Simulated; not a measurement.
# V_Y in YF3 (Pnma), charge −1, part 2 of 2

One charge state (−1) of a vacancy in YF3 (Pnma), run in a cell of 64 host atoms with 1 Y taken out.

Plane-wave PAW DFT, PBEsol and r2SCAN; relaxation and single points of a defect supercell at fixed charge in a uniform background.

So far: The starting structure; Relaxing the atoms, PBEsol.

### 3. Single point

Level of this step: plane-wave PAW DFT, PBEsol; single point of a charged defect supercell on the structure relaxed with PBEsol.

The relaxed structure is kept and the sampling changed to a 2×2×2 shifted mesh. This run also reports how far each state near the gap is spread, and the spin density at the nuclei.

The sampling is now a 2×2×2 shifted mesh.

Input file qm1_M2.point/input.yaml:

```yaml
crystal:
  checkpoint: "../qm1_M2.relax.run"
  host: checkpoint
total_charge: -1
basis:
  ecutwfc: 420
  xc_grid: 2
hamiltonian:
  xc: pbesol
kpoints:
  mp_grid: { grid: [2, 2, 2], shift: [0.5, 0.5, 0.5] }
magnetization:
  spin_polarized: true
  initial_magnetization: 2
  spin_locking: { lock_magnetization: hard }
scf:
  occupations: { method: fermi_dirac, width: 0.01 }
  max_iter: 100
output:
  forces: true
  eigenvalues: true
  charged_corrections:
    epsilon: [2.82, 2.74, 2.68]
    static_epsilon: [10.04, 9.91, 15.72]
    defect_position: [0.559549, 0.690451, 0.719327]
  eigenstates: { localisation: true }
  populations: true
  efg: {}
  band_densities: [{ bands: [v1, v1] }, { bands: [c1, c1] }]
  write_density: true
  write_potential: true
  volumetric_format: npy
checkpoint:
  read: "../qm1_M2.relax.run"
  write: "../qm1_M2.point.run"
  compress: false
  write_wavefunctions: false
  write_every: 100000
```

Launch:

```sh
$ dft run input.yaml --threads 8 --pin off --max-ram 14131MiB --backend cpu --events-out ev --progress --plain --runs-dir out
```

Numbers of over 12 decimals in the logs are rounded to 6 here.

Output:

```text
[...]
crystal.checkpoint: the structure is that of <dir>, a `relax` run, at its step 8: its result, under pbesol at a charge of -1 e; 63 atoms read, 0 with a starting moment; crystal.structure_sha256 for this input is
Y: output.efg is read without spin–orbit coupling, which moves field gradients at and beside such atoms by some per cent and up to a factor of two; PAW files take it under magnetization.noncollinear and magnetization.spin_orbit
[...]
Crystal: 63 atoms, lattice volume = 756.720 Å³
Basis set: ecut = 420 eV, 14795 PW (Γ), exchange–correlation on 128×128×120 points (8 copies of the dense FFT grid, shifted against one another)
Bands: 315, of which v1, the nominal top of the filled ones, is band 251 counted from 1 (250 counted from 0)
Symmetry: 1 space group operations
[...]
k-points: 4 of 8 (time reversal used)
[...]
Stability of the state it starts from, as read at its close in the collinear treatment: not read negative (Ritz values of 1 − χ₀K, real part plus size of imaginary part, from 1.0 to 1.1, by its mixing steps under no symmetry); [...]
Starting moments: Σ|m| = 2 μB on 63 of 63 sites; this step starts from the density that it was given
[...]
iter 1 solved again at ethr=1.69e-5 eV; its pass at ethr=3.10e-3 eV (dr2=8.48e-2 eV) is discarded
SCF iter   1: F=—  HF=-95454.279513 eV  |F-HF|=—  |Δ(HF+E_count)|=         —  Δρ=3.70e-3 (↑1.23e-5 ↓3.70e-3)  dr2=8.51e-2  dr2_m=2.38e-2  M=2.000 μB ∫|m|=2.164 μB  β_m=0.30  ethr=1.69e-5  ⟨swp⟩=4.0  Hψ=14267  notcnv=0
[...]
spin=Collinear: Kerker preconditioning applied to the charge; magnetization (m = ρ↑ − ρ↓) channel mixes plain (no charge-response kernel on spin).
SCF iter   2: F=—  HF=-95454.286527 eV  |F-HF|=—  |Δ(HF+E_count)|=   7.01e-3  Δρ=6.50e-3 (↑4.57e-4 ↓6.50e-3)  dr2=3.25e-1  dr2_m=6.78e-2  M=2.000 μB ∫|m|=2.169 μB  β_m=0.15  ethr=1.69e-5  ⟨swp⟩=2.0  Hψ=3196  notcnv=0  recentre
[...]
SCF iter  32: F=-95454.278353 eV  HF=-95454.278353 eV  |F-HF|=1.05e-8  |Δ(HF+E_count)|=   2.94e-9  Δρ=8.61e-7 (↑2.19e-7 ↓8.61e-7)  dr2=1.32e-8  dr2_m=1.32e-9  M=2.000 μB ∫|m|=2.161 μB  ethr=6.52e-12  ⟨swp⟩=6.9  Hψ=11947  notcnv=0
SCF 1 converged in 32 iterations: F = -95454.278353 eV  dr2 = 1.32e-8
[...]
SCF converged after 32 iterations
[...]
Magnetization: 2.0000 μB (252.0000 up, 250.0000 down)
Absolute magnetization: 2.1616 μB (∫|ρ↑−ρ↓|, with the PAW one-centre terms)
[...]
Per-site moments (μB) at R_I (Å): [(-0.0014989, 0.918782), (-0.00145805, 0.915958), (-0.000113536, 0.934780), [... 60 left out ...]
Free energy (F): -95454.278353 eV
[...]
Internal energy: -95454.264172 eV  (E = F + TS)
E sigma→0 (E₀):  -95454.271262 eV
Entropy (-TS):   -0.014181 eV (-0.225 meV/atom)
Fermi energy:    5.064719 (↑ 8.887317, ↓ 5.064719) eV
[...]
--- Forces (eV/Å), atoms counted from 1 ---
  atom   1  Y     -0.00316866     0.01094139     0.00896773
  atom   2  Y      0.02251752     0.01784744    -0.02348593
  [... 19 atoms left out ...]
  atom  22  F      0.00101283     0.00467315     0.00005272
  [... 15 atoms left out ...]
  atom  38  Y      0.01583347    -0.01690740    -0.00966025
  [... 2 atoms left out ...]
  atom  41  F      0.00232731    -0.00367829    -0.00283746
  [... 2 atoms left out ...]
  atom  44  F     -0.02538996    -0.00872824    -0.01565304
  [... 1 atom left out ...]
  atom  46  F      0.01560491     0.02886845     0.01146732
  [... 1 atom left out ...]
  atom  48  F     -0.00355603     0.00525543     0.00914186
  [... 4 atoms left out ...]
  atom  53  F     -0.01163463     0.03588892    -0.00623100
  [... 3 atoms left out ...]
  atom  57  F     -0.00468252    -0.01274454     0.01150768
  [... 3 atoms left out ...]
  atom  61  F     -0.00227494    -0.00558084     0.00889024
  [... 1 atom left out ...]
  atom  63  F      0.00634056     0.02830508    -0.02155527
  max |Σ_I F_I| component: 6.35e-5 eV/Å
--- PAW observables at the nuclei: V_zz in 10²¹ V/m², potentials from the cell's mean, atoms counted from 1 ---
  [... 42 lines on atoms farther from the defect left out ...]
  atom  22  F  V_zz =    +4.205572   η = 0.7255   by run symmetry: allowed
            electrostatic potential = -739.667144 V   contact ρ = 3109.666164 e/Å³   contact ρ_s (e/Å³): all electrons +0.016675, valence +0.154891
  [... 30 lines on atoms farther from the defect left out ...]
  atom  38  Y  V_zz =    -3.090901   η = 0.3331   by run symmetry: allowed
[...]
atom  41  F  V_zz =    +3.650150   η = 0.7029   by run symmetry: allowed
[...]
atom  44  F  V_zz =    +8.189852   η = 0.6576   by run symmetry: allowed
[...]
atom  46  F  V_zz =    +5.395356   η = 0.8687   by run symmetry: allowed
[...]
atom  48  F  V_zz =    -5.358201   η = 0.4689   by run symmetry: allowed
[...]
atom  53  F  V_zz =    +3.726389   η = 0.8457   by run symmetry: allowed
[...]
atom  57  F  V_zz =    +3.776312   η = 0.8507   by run symmetry: allowed
[...]
atom  61  F  V_zz =    +7.106936   η = 0.7561   by run symmetry: allowed
[...]
atom  63  F  V_zz =    +5.266381   η = 0.7646   by run symmetry: allowed
[...]
F Makov-Payne    = n/a  (the rows are of the electrons' constant alone; dft place-levels tells what screens the charge)
[...]
--- Band table (eV; the first three rows and the last of 8) ---
[...]
[... further k-points left out ...]
--- Löwdin populations: 63 sites ---
  site symbol       q [e]    m [muB]
     0      Y      9.6512    -0.0066
     1      Y      9.6524    -0.0065
  [... 19 atoms left out ...]
    21      F      7.3922     0.0824
  [... 15 atoms left out ...]
    37      Y      9.6474    -0.0112
  [... 2 atoms left out ...]
    40      F      7.3716     0.1232
  [... 2 atoms left out ...]
    43      F      7.3240     0.2352
  [... 1 atom left out ...]
    45      F      7.3482     0.1692
  [... 1 atom left out ...]
    47      F      7.3803     0.1117
  [... 4 atoms left out ...]
    52      F      7.3588     0.1987
  [... 3 atoms left out ...]
    56      F      7.3710     0.1197
  [... 3 atoms left out ...]
    60      F      7.3314     0.2172
  [... 1 atom left out ...]
    62      F      7.3471     0.1755
  spilling = 0.002674 (of n_electrons = 502.000000)
--- Band densities, each state counted as filled ---
  window                                       electrons  max residual (eV)  cut levels
  bands: [v1, v1]                    1.000000 + 1.000000             2.6e-8           0
  bands: [c1, c1]                    1.000000 + 1.000000             3.5e-7           0
```

Wall time 3.2 min (8 threads of Arm Neoverse V1, shared host); peak memory 7.8 GiB; 25 min of CPU time.

Reading the cycles: dr2 is the Hartree energy of the density residual (eV), the measure of convergence; HF is the Harris–Foulkes estimate of the energy, which meets the free energy F at convergence.

Under PBEsol at a 2×2×2 shifted mesh the largest force component on this structure is 0.04 eV/Å.

States next to the filling edge at the first k-point, on the run's own zero (eigenstates.tsv). The participation number counts the atoms that a state is spread over, of 63; bands count from 0.

| spin | band | energy (eV) | occupation | participation | largest share on | share |
| --- | --- | --- | --- | --- | --- | --- |
| down | 244 | 4.900 | 1.00 | 20.0 | F48 | 0.12 |
| down | 245 | 4.911 | 1.00 | 19.7 | F48 | 0.13 |
| down | 246 | 4.981 | 1.00 | 15.2 | F63 | 0.14 |
| down | 247 | 5.019 | 0.99 | 13.5 | F41 | 0.16 |
| down | 248 | 5.028 | 0.97 | 12.6 | F57 | 0.18 |
| down | 249 | 5.047 | 0.86 | 17.1 | F44 | 0.10 |
| down | 250 | 5.079 | 0.20 | 14.7 | F41 | 0.12 |
| down | 251 | 5.109 | 0.01 | 11.7 | F61 | 0.16 |
| down | 252 | 12.908 | 0.00 | 22.6 | Y3 | 0.11 |
| down | 253 | 12.956 | 0.00 | 14.7 | Y3 | 0.20 |
| down | 254 | 12.993 | 0.00 | 21.8 | Y2 | 0.11 |
| up | 246 | 4.788 | 1.00 | 24.6 | F48 | 0.11 |
| up | 247 | 4.802 | 1.00 | 28.0 | F27 | 0.08 |
| up | 248 | 4.821 | 1.00 | 18.1 | F21 | 0.14 |
| up | 249 | 4.854 | 1.00 | 15.9 | F41 | 0.16 |
| up | 250 | 4.866 | 1.00 | 15.2 | F41 | 0.18 |
| up | 251 | 4.885 | 1.00 | 13.3 | F22 | 0.16 |
| up | 252 | 12.905 | 0.00 | 22.7 | Y3 | 0.11 |
| up | 253 | 12.954 | 0.00 | 14.9 | Y3 | 0.20 |
| up | 254 | 12.991 | 0.00 | 21.8 | Y2 | 0.11 |
| up | 255 | 13.044 | 0.00 | 26.3 | Y37 | 0.09 |
| up | 256 | 13.119 | 0.00 | 22.0 | Y6 | 0.13 |

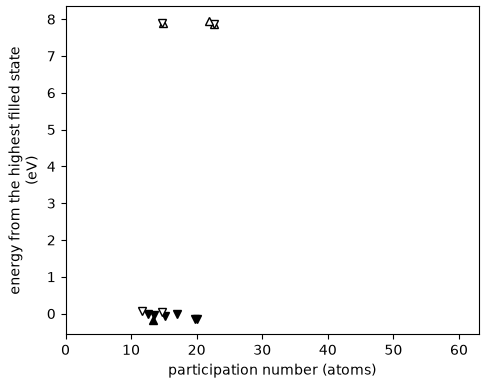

States next to the filling edge at the first k-point: energy against spread. Filled marks are occupied, open marks empty; triangles up and down are the spins.

Valence electrons by atom (Löwdin), nearest atoms first, with the excess over far atoms of the same element, which can also hold differences between inequivalent host sites (the log counts sites from 0):

| atom | distance from the centre (Å) | electrons | excess |
| --- | --- | --- | --- |
| F44 | 2.30 | 7.324 | -0.104 |
| F61 | 2.32 | 7.331 | -0.096 |
| F63 | 2.35 | 7.347 | -0.081 |
| F46 | 2.36 | 7.348 | -0.080 |
| F53 | 2.47 | 7.359 | -0.069 |
| F41 | 2.47 | 7.372 | -0.056 |
| F57 | 2.49 | 7.371 | -0.057 |
| F48 | 2.55 | 7.380 | -0.048 |

The largest moments in the atoms' spheres: F44 0.23, F61 0.21, F53 0.19, F63 0.17, F46 0.16, F41 0.12 μB.

Contact couplings A = (2/3) μ0 ge μB gN μN ρs / (2S h), for each element's most abundant magnetic isotope:

| atom | isotope | distance from the centre (Å) | contact spin density (e/Å³) | A (MHz) |
| --- | --- | --- | --- | --- |
| F44 | 19F | 2.30 | 0.0776 | 24.2 |
| F61 | 19F | 2.32 | 0.0685 | 21.4 |
| F46 | 19F | 2.36 | 0.0463 | 14.4 |
| F63 | 19F | 2.35 | 0.0392 | 12.2 |
| F53 | 19F | 2.47 | 0.0325 | 10.1 |
| F41 | 19F | 2.47 | 0.0267 | 8.3 |
| F26 | 19F | 4.70 | 0.0252 | 7.9 |
| F57 | 19F | 2.49 | 0.0242 | 7.6 |
| F48 | 19F | 2.55 | 0.0210 | 6.5 |
| F22 | 19F | 2.79 | 0.0167 | 5.2 |

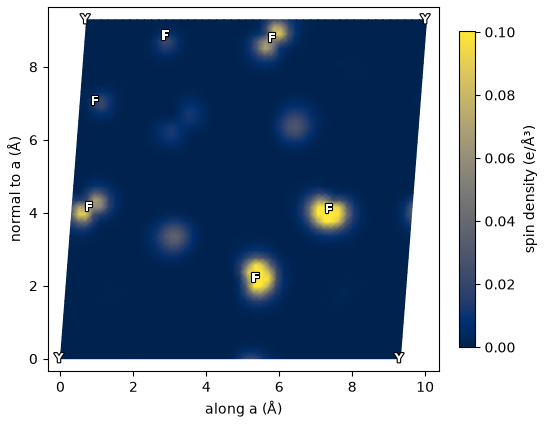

Spin density in the ab plane at fractional z = 0.719, through the centre, with atoms of Y and F within 0.45 Å of it.

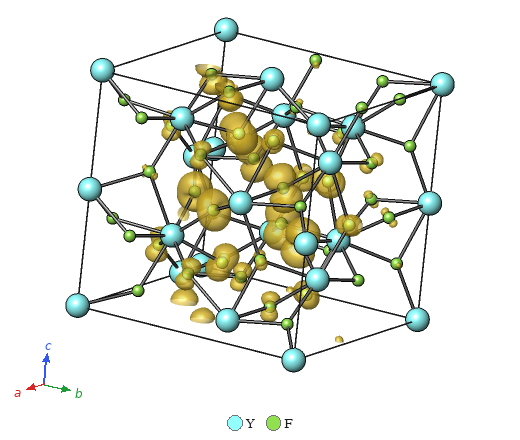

Surface of spin density = 0.021 e/Å³, which holds about 70 % of the integral of its size. Bonds to atoms that aren't drawn are left out.

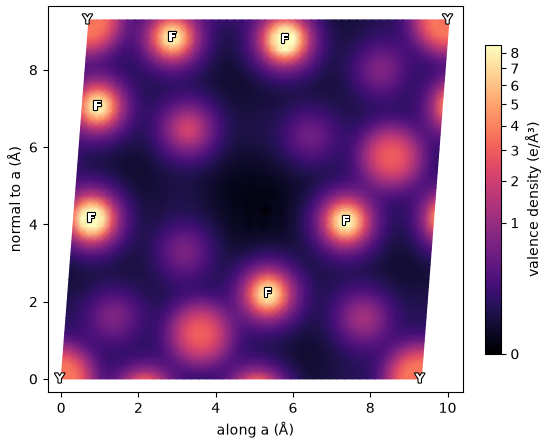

Valence density in the ab plane at fractional z = 0.719, through the centre, with atoms of Y and F within 0.45 Å of it. It is the smooth field of the valence electrons, not physical close to the nuclei. The colour scale is stretched toward low values.

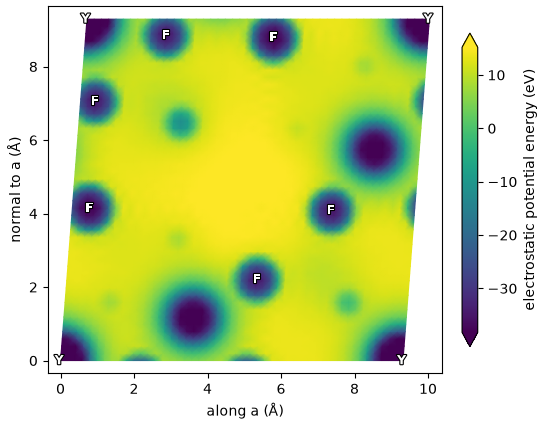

Electrostatic potential energy in the ab plane at fractional z = 0.719, through the centre, with atoms of Y and F within 0.45 Å of it. With pseudopotentials it is smooth inside the atoms' cores, unlike the true potential.

### 4. Single point, r2SCAN

r2SCAN on the same structure is run to see how far the result rests on the functional, though not on the errors that semilocal functionals share; the sampling changes too, to one point at (¼, ¼, ¼), so differences hold both changes.

The sampling is now one point at (¼, ¼, ¼).

Input file qm1_M2.r2scan/input.yaml:

```yaml
crystal:
  checkpoint: "../qm1_M2.relax.run"
  host: checkpoint
total_charge: -1
basis:
  ecutwfc: 500
  xc_grid: 2
hamiltonian:
  xc: r2scan
kpoints:
  mp_grid: { grid: [1, 1, 1], shift: [0.25, 0.25, 0.25] }
magnetization:
  spin_polarized: true
  initial_magnetization: 2
  spin_locking: { lock_magnetization: hard }
scf:
  occupations: { method: fermi_dirac, width: 0.01 }
  max_iter: 100
output:
  forces: true
  eigenvalues: true
  charged_corrections:
    epsilon: [2.82, 2.74, 2.68]
    static_epsilon: [10.04, 9.91, 15.72]
    defect_position: [0.559549, 0.690451, 0.719327]
checkpoint:
  write: "../qm1_M2.r2scan.run"
  compress: false
  write_wavefunctions: false
  write_every: 100000
```

Output:

```text
[...]
Warning: This run holds its total moment fixed (magnetization.spin_locking.lock_magnetization: hard) and mixes its density by anderson or broyden (scf.mixing.algorithm, typed or taken by auto). [...]
[...]
Crystal: 63 atoms, lattice volume = 756.720 Å³
Basis set: ecut = 500 eV, 19153 PW (Γ), exchange–correlation on 144×144×128 points (8 copies of the dense FFT grid, shifted against one another)
Bands: 315, of which v1, the nominal top of the filled ones, is band 251 counted from 1 (250 counted from 0)
Symmetry: 1 space group operations
[...]
k-points: 1
[...]
Starting moments: Σ|m| = 2 μB on 5 of 63 sites
[...]
--- Forces (eV/Å), atoms counted from 1 ---
  atom   1  Y     -0.01318172    -0.20809888    -0.02757237
  atom   2  Y      0.00076330     0.17800098    -0.04671525
  [... 19 atoms left out ...]
  atom  22  F     -0.08420275    -0.01010395     0.06717265
  [... 15 atoms left out ...]
  atom  38  Y     -0.24444878     0.02213515    -0.03611621
  [... 2 atoms left out ...]
  atom  41  F     -0.06849172    -0.03046061     0.05395441
  [... 2 atoms left out ...]
  atom  44  F      0.22505457     0.08171358     0.12670277
  [... 1 atom left out ...]
  atom  46  F     -0.08575584     0.22226697    -0.12733808
  [... 1 atom left out ...]
  atom  48  F      0.11684504    -0.00309234    -0.04978307
  [... 4 atoms left out ...]
  atom  53  F     -0.12420415    -0.02819300    -0.20953889
  [... 3 atoms left out ...]
  atom  57  F     -0.06676019     0.02523003     0.07223051
  [... 3 atoms left out ...]
  atom  61  F      0.19724789    -0.08761361     0.11070882
  [... 1 atom left out ...]
  atom  63  F     -0.07847110    -0.23846073    -0.12400965
  max |Σ_I F_I| component: 1.85e-3 eV/Å
[...]
--- Band table (eV) ---
[...]
[key lines of the parts left out:]
SCF converged after 30 iterations
Magnetization: 2.0000 μB (252.0000 up, 250.0000 down)
Free energy (F): -96885.928172 eV
Fermi energy:    4.691026 (↑ 8.857346, ↓ 4.691026) eV
```

The job ended after 92 s (8 threads; peak memory 3.4 GiB).

Under r2SCAN at one point at (¼, ¼, ¼) the largest force component on this structure is 0.24 eV/Å, so it isn't at rest in these settings. Filled and empty levels lie 0.03 eV apart, against 0.02 eV under PBEsol at the same k-points.

The largest moments in the atoms' spheres: F44 0.27, F61 0.23, F53 0.21, F63 0.20, F46 0.18, F41 0.12 μB.

From the caveats of place-levels on the PBEsol run of this state at a 2×2×2 shifted mesh, each cut to its opening words:

- charge −1 (2 μB): it parts from the run at its places by a charge that spreads by about 3 Å along one vector (1.5 Å or more is wide), by its potential at epsilon [2.82, 2.74, [...]
- charge −1 (2 μB): its alignment with the host at atomic sites is doubtful: the mean over the far sites moves by -0.0597 eV from their farther parts to their nearer, more than [...]

### 5. What came out

```
charge                                                                 : −1
total moment                                                           : 2.00 μB, locked in the input
energy gained in the first finished relaxation of this state as set up : 1.36 eV, from the randomly displaced start
largest displacement from the ideal sites (PBEsol)                     : 0.29 Å
atoms nearest to the centre (PBEsol)                                   : F 2.30, F 2.32, F 2.35, F 2.36, F 2.47, F 2.47, F 2.49 Å
states at the filling edge                                             : filled in part
largest moment in an atom's sphere                                     : 0.23 μB on F44; 1 other comes within a tenth of that
largest moment in an atom's sphere                                     : 0.27 μB on F44
```

What this shows: At charge −1 the cell relaxes by 1.36 eV from its start (a figure that depends in part on that start) in its first finished relaxation; after the last one (PBEsol) atoms stand up to 0.29 Å from the ideal sites. place-levels (PBEsol) holds charge −1 at 2 μB (lowest) and 0 μB (0.14 eV over the lowest), and puts (0/−1) at 0.41 eV and (−1/−2) at 0.58 eV above the valence top, with a gap of 7.89 eV. The energy fell by 1.355 eV from the randomly displaced start; against the sites as typed, F22 ends farthest off, by 0.29 Å, once the mean shift is taken out. Against a neutral run at the same places, place-levels reads the difference in charge as wide (3.04 Å where it is widest against the cell, wide from 1.51 Å); the carrier so read can be that of either run. Under PBEsol at a 2×2×2 shifted mesh, some levels at the filling edge are filled in part, under a smearing of 0.01 eV. Under PBEsol the spin or a carrier reads as spread out; as far as it is, those hyperfine couplings shrink as the cell grows and aren't those of a centre alone. Keep in mind: the images are only 8.7 Å apart; PBEsol makes the gap too small and tends to spread out bound carriers.

[Logs are printed without paths, hosts, clocks, repeated set-up lines and the standing remarks that a program may print on its own settings, such as how far it seeks lower states.]

[Hosts, paths, dates, database ids (printed as entryN), source tags and the programs' standing remarks are cut or masked in the printed files.]

[A defect's name tells the site on which it was built; relaxed atoms can leave that site.]

[For some hosts the program warned that the k-mesh of the response run may be too coarse for force constants and the static dielectric constant; such warnings are not shown here.]
